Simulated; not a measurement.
**Single-point calculation, with input and output: SrFeO3**

- system: SrFeO3 (5 atoms in the cell)
- method: DFT PBE+U, scalar-relativistic, plane waves, PAW, Ueff = 5.3 eV on Fe d, spin-polarised

The structure derives from a Materials Project entry. Figures and captions count atoms from 1; the log counts them from 0 in places.

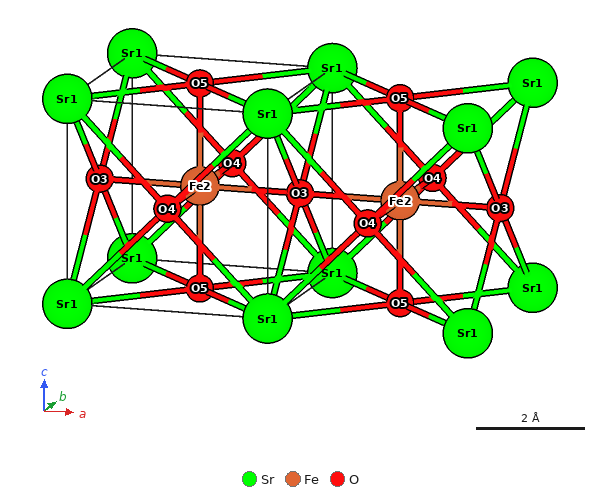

**Figure 1.** The input geometry (ball-and-stick view of the cell of the calculation, repeated 2 × 1 × 1, seen slightly off an axis; atoms are numbered from 1 in the order of the input).

**Summary**

```json
{"quantity": "outcome", "value": "converged"}
{"quantity": "space group (tolerance 0.01 Å)", "value": "Pm-3m (221)"}
{"quantity": "electrons treated", "value": "44"}
{"quantity": "free energy", "value": "−9726.3765 eV"}
{"quantity": "Fermi energy", "value": "9.605 eV"}
{"quantity": "gap on the k-point mesh", "value": "none (metallic)"}
{"quantity": "net moment of the cell", "value": "4.24 μB"}
{"quantity": "integrated absolute moment", "value": "4.45 μB"}
{"quantity": "pressure", "value": "0.03 GPa"}
{"quantity": "largest force (length of the vector)", "value": "under 0.001 eV/Å"}
{"quantity": "hardware", "value": "2 threads of Intel Xeon (Granite Rapids), 32 GiB of memory available, shared host"}
{"quantity": "wall time", "value": "8.1 s (CPU time 15 s)"}
{"quantity": "peak memory", "value": "0.56 GiB"}
```

**Remarks**

The electronic state found may not be the lowest one.

**The input**
```yaml
crystal:
  lattice:
    - [3.9155752234, 0.0, 0.0]
    - [0.0, 3.9155752234, 0.0]
    - [0.0, 0.0, 3.9155752234]
  atoms:
    - { symbol: Sr, position: [0.0, 0.0, 0.0] }
    - { symbol: Fe, position: [0.5, 0.5, 0.5], spin: 4.0 }
    - { symbol: O, position: [0.0, 0.5, 0.5] }
    - { symbol: O, position: [0.5, 0.0, 0.5] }
    - { symbol: O, position: [0.5, 0.5, 0.0] }
basis:
  ecutwfc: 420
kpoints:
  mp_grid: { grid: [10, 10, 10] }
  band_path:
    path: [[0.0, 0.0, 0.0], [0.0, 0.5, 0.0], [0.5, 0.5, 0.0], [0.5, 0.5, 0.5]]
    npoints: 1
hamiltonian:
  xc: pbe
  hubbard: { sites: [{ species: Fe, l: d, u_eff: 5.3 }] }
scf:
  occupations: { method: gaussian, width: 0.1 }
  n_extra_bands: 5
output:
  forces: true
  stress: true
  eigenvalues: true
  populations: true
  write_density: true
  write_potential: true
  elf: true
  volumetric_format: npy
magnetization:
  spin_polarized: true
```

Command:
```bash
dft run input.yaml --threads 2 --pin off --max-ram 5120MiB --backend cpu --events-out ev --progress --plain --runs-dir out
```

**Output**
```
Warning: the band count 27 (scf.n_extra_bands) hosts the net moment |M| = 4.0000 μB (N_el = 44) but caps the reachable moment at 2·n_bands − N_el = 10.0000 μB, below the 29 bands that the automatic rule leaves for it — a moment growing past the seed, or the majority channel's smearing tail, pins there with fewer empty majority states than that count leaves; raise or omit scf.n_extra_bands unless the cap is intended
Sr: projections on atomic orbitals take those of the free atom [Ar 3d10] 4s2 4p6 5s2, of charge +0.00 (hamiltonian.pseudopotentials.projection_atoms); the dataset's partial waves leave at most 2.8e-6 of an orbital's norm unspanned inside its sphere
Fe: projections on atomic orbitals take those of the free atom [Ne] 3s2 3p6 3d6 4s2, of charge +0.00 (hamiltonian.pseudopotentials.projection_atoms); the dataset's partial waves leave at most 1.1e-6 of an orbital's norm unspanned inside its sphere
O: projections on atomic orbitals take those of the free atom [He] 2s2 2p4, of charge +0.00 (hamiltonian.pseudopotentials.projection_atoms); the dataset's partial waves leave at most 1.9e-8 of an orbital's norm unspanned inside its sphere
scf.n_extra_bands = 5 over 22 filled bands (N_el = 44.0): the run solves 27 bands
Engine: dft, x86_64-unknown-linux-gnu
Pseudopotentials: kind: paw
Pseudopotential: Sr, paw, valence charge 10, recommended cutoff 420 eV (normal), Sr.paw
Pseudopotential: Fe, paw, valence charge 16, recommended cutoff 420 eV (normal), Fe.paw
Pseudopotential: O, paw, valence charge 6, recommended cutoff 420 eV (normal), O.paw
Functional definition: PBE
  parameter kappa = 0.804
  parameter beta = 0.06672455060314922
  exchange = pbe_x(kappa = kappa, mu = beta*pi^2/3)
  correlation = pbe_c(beta = beta)
Crystal: 5 atoms, lattice volume = 60.033 Å³
Basis set: ecut = 420 eV, 1189 PW (Γ), exchange–correlation on 54×54×54 points (8 copies of the dense FFT grid, shifted against one another)
Bands: 27, of which v1, the nominal top of the filled ones, is band 22 counted from 1 (21 counted from 0)
Symmetry: 48 space group operations
Space group: Pm-3m (ITA 221), of the structure as read, at distance tolerance 3.9e-5 Å
Magnetic group: BNS 221.92 (UNI 1594), of the structure as read, at distance tolerance 3.9e-5 Å
k-points: 56 of 1000
Non-local potential: Sr, projectors of the file, l = 0: 3, l = 1: 2, l = 2: 2
Non-local potential: Fe, projectors of the file, l = 0: 3, l = 1: 2, l = 2: 3, l = 3: 1
Non-local potential: O, projectors of the file, l = 0: 2, l = 1: 2, l = 2: 1
PAW form: soft (Blöchl's): semilocal exchange-correlation on the pseudo side does not see the compensation charge
PAW one-centre angular grid: Sr, 110 points (default); XC on 64 Gauss nodes
PAW one-centre angular grid: Fe, 590 points (default); XC on 64 Gauss nodes
PAW one-centre angular grid: O, 110 points (default); XC on 64 Gauss nodes
Initial density: superposition of atomic densities (chi_scale 0.1, normalization cell, long waves kept (reshape's long-wave potential 0.00 eV rms))
Starting moments: Σ|m| = 4 μB on 1 of 5 sites
Initial wavefunctions: pseudopotential atomic-orbital guess
Functional: x = pbe(κ = 0.804, μ = 0.2195149727645171), c = pbe(β = 0.06672455060314922)
SCF iter   1: F=—  HF=-9726.391209 eV  |F-HF|=—  |Δ(HF+E_count)|=         —  Δρ=3.90e-2 (↑3.90e-2 ↓3.61e-2)  dr2=2.00e0  dr2_m=3.06e-1  M=4.049 μB ∫|m|=4.334 μB  β_m=1.00  ethr=3.10e-3  ⟨swp⟩=6.7  Hψ=13642  notcnv=0
preconditioner: auto → Kerker (q_TF=auto, 2.591 Å⁻¹)  [metal: Δε(μ)=0.007 eV  Ē_g=11.988 eV  σ=0.100 eV  W_gap=0.04  n_scr=18 (ndim 8)  ℏωp=27.9 eV  f_vac=0.000  D(μ)=1.66/eV (n_scr^D=6)]
spin=Collinear: Kerker preconditioning applied to the charge; magnetization (m = ρ↑ − ρ↓) channel mixes plain (no charge-response kernel on spin).
SCF iter   2: F=—  HF=-9726.373534 eV  |F-HF|=—  |Δ(HF+E_count)|=   1.77e-2  Δρ=2.26e-2 (↑2.17e-2 ↓2.26e-2)  dr2=1.46e0  dr2_m=9.62e-3  M=4.014 μB ∫|m|=4.421 μB  β_m=1.00  ethr=3.10e-3  ⟨swp⟩=2.1  Hψ=4368  notcnv=0  defer=120
SCF iter   3: F=—  HF=-9726.388972 eV  |F-HF|=—  |Δ(HF+E_count)|=   1.54e-2  Δρ=1.36e-2 (↑1.35e-2 ↓1.36e-2)  dr2=7.05e-1  dr2_m=4.85e-4  M=4.040 μB ∫|m|=4.427 μB  β_m=1.00  ethr=3.10e-3  ⟨swp⟩=2.2  Hψ=3365  notcnv=0  defer=120
SCF iter   4: F=—  HF=-9726.272683 eV  |F-HF|=—  |Δ(HF+E_count)|=   1.16e-1  Δρ=8.67e-3 (↑8.67e-3 ↓7.97e-3)  dr2=8.25e-2  dr2_m=7.96e-3  M=4.149 μB ∫|m|=4.427 μB  β_m=0.30  ethr=1.60e-3  ⟨swp⟩=2.8  Hψ=5871  notcnv=0  defer=112
SCF iter   5: F=—  HF=-9726.325527 eV  |F-HF|=—  |Δ(HF+E_count)|=   5.28e-2  Δρ=5.47e-3 (↑5.47e-3 ↓3.25e-3)  dr2=3.40e-2  dr2_m=3.47e-3  M=4.144 μB ∫|m|=4.432 μB  β_m=1.00  ethr=1.88e-4  ⟨swp⟩=2.0  Hψ=5972  notcnv=0  defer=112
SCF iter   6: F=—  HF=-9726.351612 eV  |F-HF|=—  |Δ(HF+E_count)|=   2.61e-2  Δρ=3.45e-3 (↑2.19e-3 ↓3.45e-3)  dr2=7.29e-3  dr2_m=2.64e-3  M=4.194 μB ∫|m|=4.432 μB  β_m=0.30  ethr=7.72e-5  ⟨swp⟩=2.4  Hψ=4762  notcnv=0  defer=112
SCF iter   7: F=—  HF=-9726.362117 eV  |F-HF|=—  |Δ(HF+E_count)|=   1.05e-2  Δρ=3.34e-3 (↑1.75e-3 ↓3.34e-3)  dr2=4.67e-3  dr2_m=2.86e-3  M=4.208 μB ∫|m|=4.432 μB  β_m=0.30  ethr=1.66e-5  ⟨swp⟩=2.3  Hψ=5802  notcnv=0  defer=112
SCF iter   8: F=—  HF=-9726.368268 eV  |F-HF|=—  |Δ(HF+E_count)|=   6.15e-3  Δρ=1.78e-3 (↑1.78e-3 ↓1.68e-3)  dr2=2.70e-4  dr2_m=1.45e-3  M=4.210 μB ∫|m|=4.433 μB  β_m=0.30  ethr=1.06e-5  ⟨swp⟩=1.8  Hψ=4237  notcnv=0  defer=112
SCF iter   9: F=—  HF=-9726.372473 eV  |F-HF|=—  |Δ(HF+E_count)|=   4.20e-3  Δρ=1.57e-3 (↑1.57e-3 ↓1.04e-3)  dr2=5.74e-4  dr2_m=8.13e-4  M=4.214 μB ∫|m|=4.435 μB  β_m=0.30  ethr=6.15e-7  ⟨swp⟩=2.0  Hψ=5355  notcnv=0  defer=112
Mixer restart at iter 9: flushing history
spin-set hold released at iteration 9 (site moments contracting): the magnetisation degrees of freedom join the quasi-Newton model from the next iteration; the mixer history was flushed
SCF iter  10: F=—  HF=-9726.374185 eV  |F-HF|=—  |Δ(HF+E_count)|=   1.71e-3  Δρ=1.18e-3 (↑1.18e-3 ↓1.15e-3)  dr2=4.17e-5  dr2_m=7.38e-4  M=4.220 μB ∫|m|=4.435 μB  β_m=0.65  ethr=6.15e-7  ⟨swp⟩=2.0  Hψ=4323  notcnv=0  defer=112
SCF iter  11: F=—  HF=-9726.376502 eV  |F-HF|=—  |Δ(HF+E_count)|=   2.32e-3  Δρ=9.89e-4 (↑9.89e-4 ↓5.52e-4)  dr2=8.69e-4  dr2_m=8.81e-5  M=4.231 μB ∫|m|=4.436 μB  β_m=0.58  ethr=9.47e-8  ⟨swp⟩=2.6  Hψ=6294  notcnv=0  defer=112
SCF iter  12: F=—  HF=-9726.376469 eV  |F-HF|=—  |Δ(HF+E_count)|=   3.30e-5  Δρ=4.95e-4 (↑2.54e-4 ↓4.95e-4)  dr2=6.85e-5  dr2_m=6.72e-5  M=4.238 μB ∫|m|=4.436 μB  β_m=0.79  ethr=9.47e-8  ⟨swp⟩=2.4  Hψ=5683  notcnv=0  defer=112
SCF iter  13: F=—  HF=-9726.376506 eV  |F-HF|=—  |Δ(HF+E_count)|=   3.74e-5  Δρ=1.10e-4 (↑4.61e-5 ↓1.10e-4)  dr2=4.00e-6  dr2_m=3.05e-6  M=4.240 μB ∫|m|=4.435 μB  β_m=0.82  ethr=9.47e-8  ⟨swp⟩=2.0  Hψ=4976  notcnv=0  defer=112
SCF iter  14: F=—  HF=-9726.376507 eV  |F-HF|=—  |Δ(HF+E_count)|=   1.08e-6  Δρ=1.38e-5 (↑1.38e-5 ↓1.26e-5)  dr2=2.37e-7  dr2_m=2.35e-8  M=4.241 μB ∫|m|=4.435 μB  β_m=0.82  ethr=9.09e-9  ⟨swp⟩=1.5  Hψ=3990  notcnv=0  defer=112
SCF iter  15: F=—  HF=-9726.376507 eV  |F-HF|=—  |Δ(HF+E_count)|=  6.11e-10  Δρ=1.14e-5 (↑5.53e-6 ↓1.14e-5)  dr2=1.04e-7  dr2_m=6.30e-9  M=4.241 μB ∫|m|=4.435 μB  β_m=0.91  ethr=2.27e-10  ⟨swp⟩=13.2  Hψ=22680  notcnv=0
SCF iter  16: F=-9726.376507 eV  HF=-9726.376507 eV  |F-HF|=3.42e-9  |Δ(HF+E_count)|=   1.05e-8  Δρ=1.85e-6 (↑1.30e-6 ↓1.85e-6)  dr2=5.27e-9  dr2_m=4.31e-10  M=4.241 μB ∫|m|=4.435 μB  ethr=2.27e-10  ⟨swp⟩=8.8  Hψ=19668  notcnv=0
SCF 1 converged in 16 iterations: F = -9726.376507 eV  dr2 = 5.27e-9
  greatest PAW one-centre occupation: 1.001 electrons in one spin orbital (limit 2), on the Fe atom at site 1 (counted from 0), in its partial waves of l = 1
```

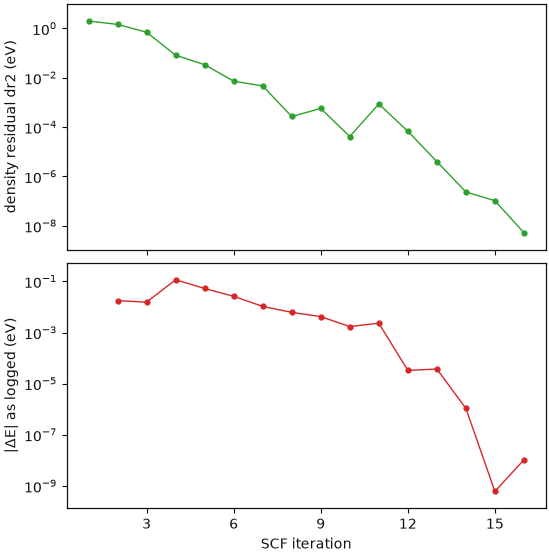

**Figure 2.** Convergence of the self-consistent field: density residual dr2 and size of the energy change against the SCF iteration. The residual falls unevenly and jumps up by a factor of two or more 2 times on the way down.

```
NSCF: frozen V_eff on 4 k-points
SCF converged after 16 iterations
Magnetization: 4.2406 μB (24.1203 up, 19.8797 down)
Absolute magnetization: 4.4493 μB (∫|ρ↑−ρ↓|, with the PAW one-centre terms)
Spin contamination: 0.2130 ħ² per cell (⟨S²⟩ above its minimum at these occupations)
Per-site moments (μB) at R_I (Å): [(0.005144010808051853, 1.1421010394937703), (3.6320848473973197, 0.80758738982625), (0.0719404285360742, 0.80758738982625), (0.07194042853607419, 0.80758738982625), (0.0719404285360742, 0.80758738982625)]
Free energy (F): -9726.376507 eV
Harris-Foulkes:  -9726.376507 eV  (|F-HF|=3.42e-9)
Internal energy: -9726.369223 eV  (E = F + TS)
E sigma→0 (E₀):  -9726.372865 eV
Entropy (-TS):   -0.007284 eV (-1.457 meV/atom)
Fermi energy:    9.605285 eV
--- Per-component energies (eV) ---
  E_band       = -413.829626
  E_kinetic    = 1105.875109
  E_local      = -4451.548762  (includes V_loc(G=0)·N_el)
  E_nonlocal   = 565.563526
  E_hartree    = 1704.510219
  E_xc         = -511.319519
  E_vxc        = -594.611790  (∫ρ·V_xc dr)
  E_hubbard    = 2.489091  (on-site DFT+U / exact-exchange correction)
  E_vhub       = -10.428082  (the Hubbard potential's part of the band-sum identity)
  E_paw        = -4530.768759  (= ΣΔE_a)
  E_vpaw       = -437.703186  (= ΣTr[D̂ρ^β])
  E_aug_tail   = 0.007979  (compensation charges beyond the density's cutoff)
  E_ewald      = -3611.178106
  E_smearing   = -0.007284  (= −TS)
  E_closure    = 0.000000  (closes the sum)
  Σ components = -9726.376507   (vs F -9726.376507, Δ=0.00e0)
--- Forces (eV/Å), atoms counted from 1 ---
  atom   1  Sr    -0.00000000     0.00000000    -0.00000000
  atom   2  Fe     0.00000000    -0.00000000     0.00000000
  atom   3  O      0.00000000    -0.00000000    -0.00000000
  atom   4  O      0.00000000    -0.00000000     0.00000000
  atom   5  O      0.00000000    -0.00000000     0.00000000
  max |Σ_I F_I| component: 1.19e-28 eV/Å
--- Stress (GPa, compression-positive) ---
        0.025360       0.000000       0.000000
        0.000000       0.025360       0.000000
        0.000000       0.000000       0.025360
  P = ⅓ Tr σ = 0.0254 GPa (0.254 kbar)
--- Band table (eV; the first three rows and the last of 112) ---
  k-point 0 ↑: bands = ["-81.8351", "-47.7727", "-47.7727", "-47.7727", "-22.9313", "-8.2942", "-7.1562", "-7.1562", "-4.9273", "-4.9273", "-4.9273", "2.3456", "2.3456", "2.3456", "4.3307", "4.3307", "5.6988", "5.6988", "5.6988", "8.3846", "8.3846", "8.3846", "9.0232", "9.0232", "9.0232", "15.2238", "15.2238"]
  k-point 1 ↑: bands = ["-81.8351", "-47.7728", "-47.7726", "-47.7726", "-22.9292", "-8.2873", "-7.1735", "-7.1525", "-4.9229", "-4.9229", "-4.8751", "2.3218", "2.3218", "2.3469", "3.8554", "4.3304", "5.7160", "5.7160", "6.0908", "8.3037", "8.3752", "8.3752", "8.9421", "9.0014", "9.0014", "15.3835", "15.3935"]
  k-point 2 ↑: bands = ["-81.8351", "-47.7730", "-47.7726", "-47.7726", "-22.9235", "-8.2826", "-7.1922", "-7.1427", "-4.9114", "-4.9114", "-4.7479", "2.2616", "2.2616", "2.3503", "3.0594", "4.3296", "5.7528", "5.7528", "6.6334", "8.1039", "8.3655", "8.3655", "8.7847", "8.9408", "8.9408", "15.8215", "15.8360"]
  k-point 55 ↓: bands = ["-77.1565", "-43.2094", "-43.2094", "-43.2094", "-22.8676", "-6.8950", "-6.8950", "-6.8950", "-5.1581", "-5.1581", "-5.1581", "3.4303", "5.4393", "5.4393", "6.3522", "6.3522", "6.3522", "9.7526", "9.7526", "9.7526", "12.4421", "12.4421", "12.4421", "14.5205", "14.5205", "16.6556", "16.6556"]
Occupation matrices written to [file]
--- Löwdin populations: 5 sites ---
  site symbol       q [e]    m [muB]
     0     Sr      8.3039     0.0106
     1     Fe     14.4234     3.7824
     2      O      6.9653     0.1366
     3      O      6.9653     0.1366
     4      O      6.9653     0.1366
  spilling = 0.008567 (of n_electrons = 44.000000)
```

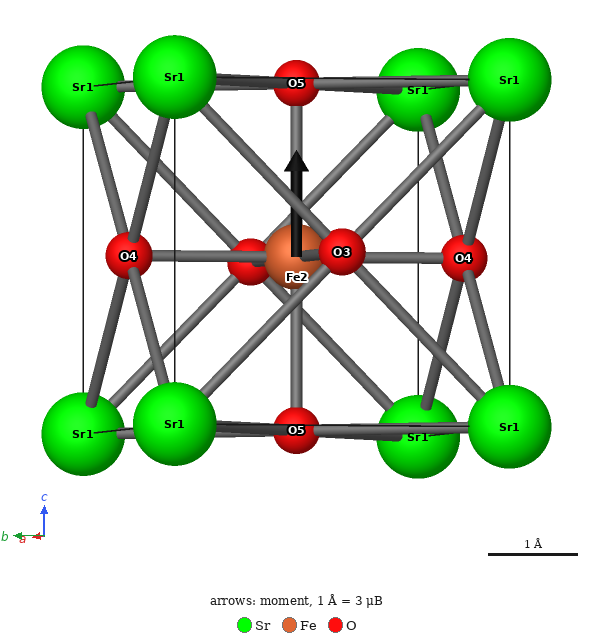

**Figure 3.** Magnetic moments of the sites as black arrows (ball-and-stick view of the cell of the calculation, seen at an oblique angle; atoms are numbered from 1 in the order of the input); small moments hardly show. The run is collinear, so the axis drawn is arbitrary. Site moments: Fe2 (3.63 μB); all 3 O atoms (0.07 μB). They are counted near the atoms and needn't add up to the moment of the cell.

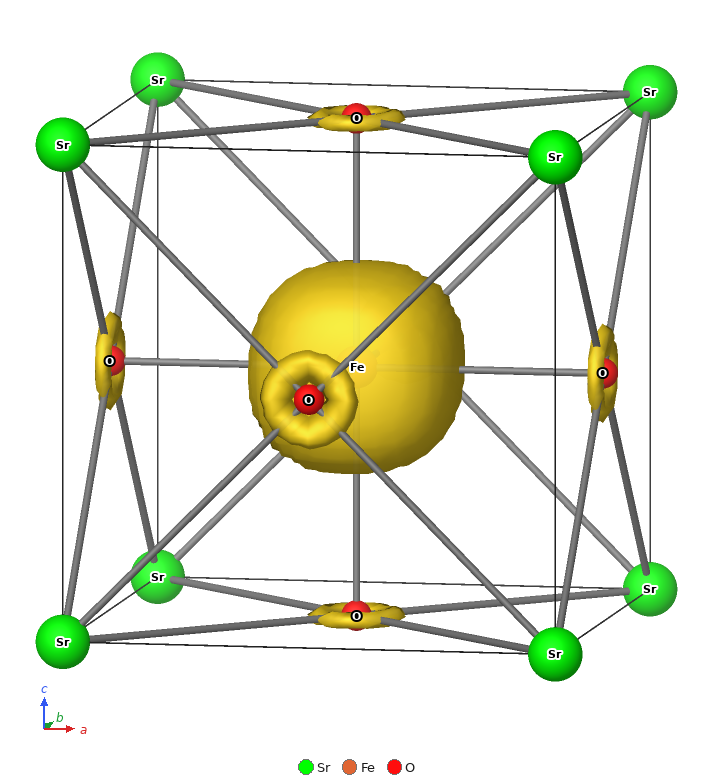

**Figure 4.** Isosurfaces of the magnetisation density (up minus down) at +0.2 (yellow) and −0.2 e/Å³ (cyan), seen at an oblique angle. Sticks mark near contacts. The outline is the cell set on symmetry axes. The cell of the calculation (5 atoms) carries 4.2 μB net. Only one sign reaches the isovalue. In a PAW calculation such maps are meaningful between the atoms, not at the nuclei.

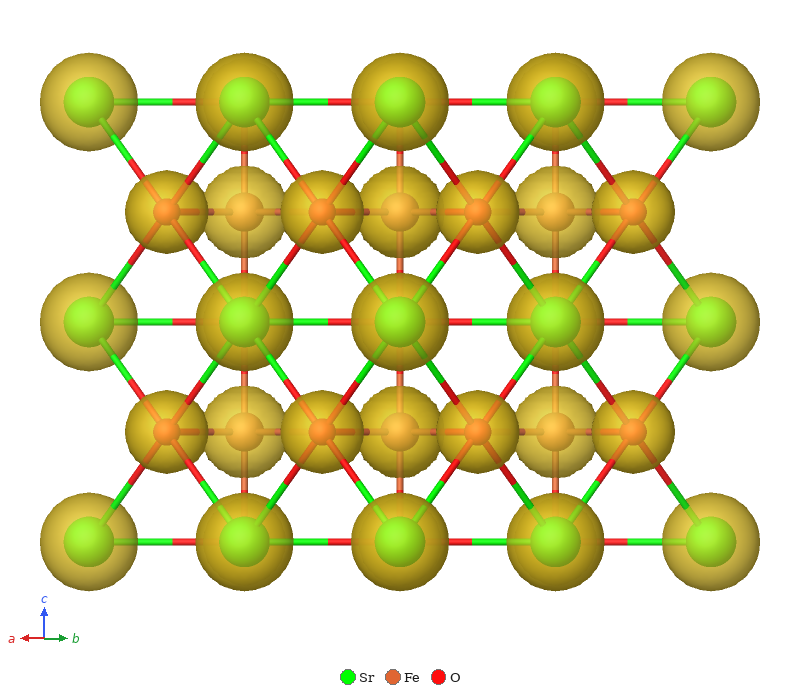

**Figure 5.** Isosurface of the valence pseudo-density at 1 e/Å³ (yellow), seen along [110]. Sticks mark near contacts. The outline is the cell set on symmetry axes. At this value the density breaks into separate islands; it holds about 70 % of the electrons treated as valence (semicore included). It is pinched off along the Fe–O (1.96 Å) and Sr–O (2.77 Å) contacts. On the grid the lowest density along these lines, outside the cores, is 0.66 e/Å³ (Fe–O, 1.96 Å) and 0.14 e/Å³ (Sr–O, 2.77 Å).

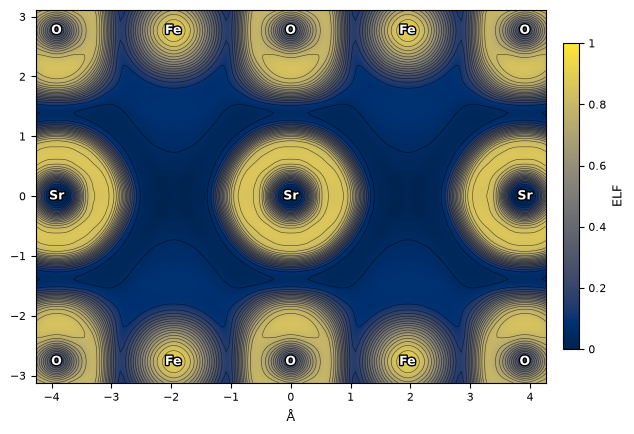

**Figure 6.** ELF on the (011) plane of the conventional cell. Fe–O (1.96 Å): the ELF is about 0.20 at the midpoint; no shared pair; the contact is polar. Sr–O (2.77 Å): the ELF is about 0.05 at the midpoint; no shared pair; the contact is polar. The strong features right at Sr and Fe lie inside the PAW spheres (semicore, d or f shells) and say nothing about bonding.
